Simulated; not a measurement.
# Formation energy of Li_i in LiTaO₃

A Li interstitial, placed in a void with 4 neighbours (Li_i) in LiTaO₃ (R3c), in a supercell of 80 atoms. The total energies were computed with r²SCAN, at geometries from PBEsol. Formation energies are given with chemical potentials of the pure elements. For Li this is the Li-rich limit, where the defect costs the least; other conditions shift all charge states alike. Each straight piece belongs to one charge state, whose charge is the slope; dots mark the transition levels.

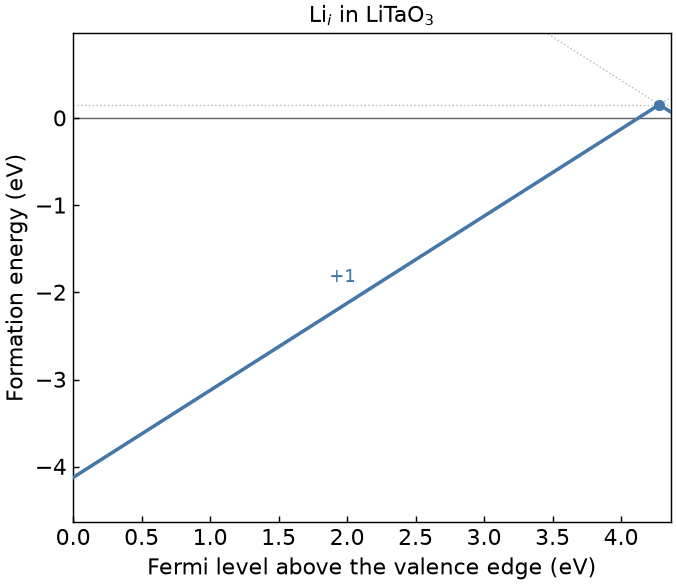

As the Fermi level rises through the gap, the lowest state goes +1 → 0 → −1. The transition levels are ε(+1/0) = 4.28 eV and ε(0/−1) = 4.28 eV above the valence edge. ε(+1/0) and ε(0/−1) lie so close to a band edge that a cell of 80 atoms can't tell them from shallow levels. The range of 0 is narrower than the shift that the finite-size corrections give these levels, so it is uncertain. The formation energy is negative below about 4.1 eV; the crystal would take up the defect until the Fermi level leaves that range.

Charge states from +1 to −1 were run. Only this site was run; in some charge states another one may be lower. Charged states carry corrections for the periodic images and the potential's zero, of up to 0.10 eV. The gap is 4.36 eV in r²SCAN, as a rule still less than the measured one.

Wall times in the study that this comes from, which may hold more runs than are used here, all on 4 threads of Arm Neoverse V1, shared host:

| run | level | formula | atoms | charge | k-mesh | cutoff | wall time |
| --- | --- | --- | --- | --- | --- | --- | --- |
| SCF | r2SCAN | Li17Ta16O48 | 81 | -1 | 1×1×1 | 500 eV | 45 s |
| SCF | r2SCAN, spin-polarised | Li17Ta16O48 | 81 | 0 | 1×1×1 | 500 eV | 2.5 min |
| SCF | r2SCAN | Li17Ta16O48 | 81 | +1 | 1×1×1 | 500 eV | 40 s |
| SCF | r2SCAN, spin-polarised | Li17Ta16O48 | 81 | -1 | 1×1×1 | 500 eV | 2.3 min |
| SCF and bands | r2SCAN | LiTaO3 | 10 | 0 | 2×2×2 | 500 eV | 29 s |
| place-levels (post-processing) | r2SCAN | Li17Ta16O48 | 81 | 0 | – | – | 0.29 s |

Each time is that of one step. Some steps read the files of earlier runs, which need not all be listed here.
